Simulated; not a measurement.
# Electron bands of TlBr

TlBr, cubic, space group Pm3̄m (No. 221), a = 3.980 Å. The plot shows bands calculated with the PBEsol functional (a plane-wave cutoff of 600 eV and 6 × 6 × 6 k-points). Dots are the computed points. Zero is the top of the valence band.

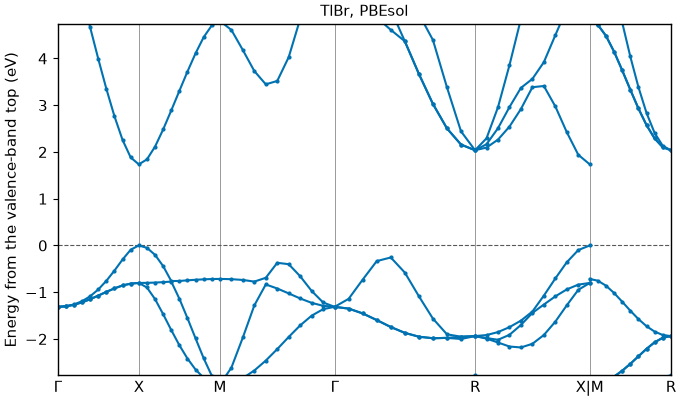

Both band edges lie at X on this path. The gap is 1.74 eV and direct on this path, to within 0.01 eV. PBEsol as a rule gives too small a gap, so the measured one is probably larger. No spin–orbit coupling is included, which for Tl changes the bands noticeably.

| point | highest filled (eV) | lowest empty (eV) | difference (eV) |
| --- | --- | --- | --- |
| Γ | −1.31 | 6.87 | 8.18 |
| X | 0.00 | 1.74 | 1.74 |
| M | −0.72 | 4.80 | 5.52 |
| R | −1.94 | 2.04 | 3.98 |

Some of these levels lie outside the frame of the plot.

The run (SCF, optical response and bands, PBEsol, TlBr, 2 atoms, k-mesh 6×6×6, cutoff 600 eV, dense mesh 8×8×8) took 26 s on 4 threads of Intel Xeon at 2.50GHz (Skylake/Cascade Lake), shared host.
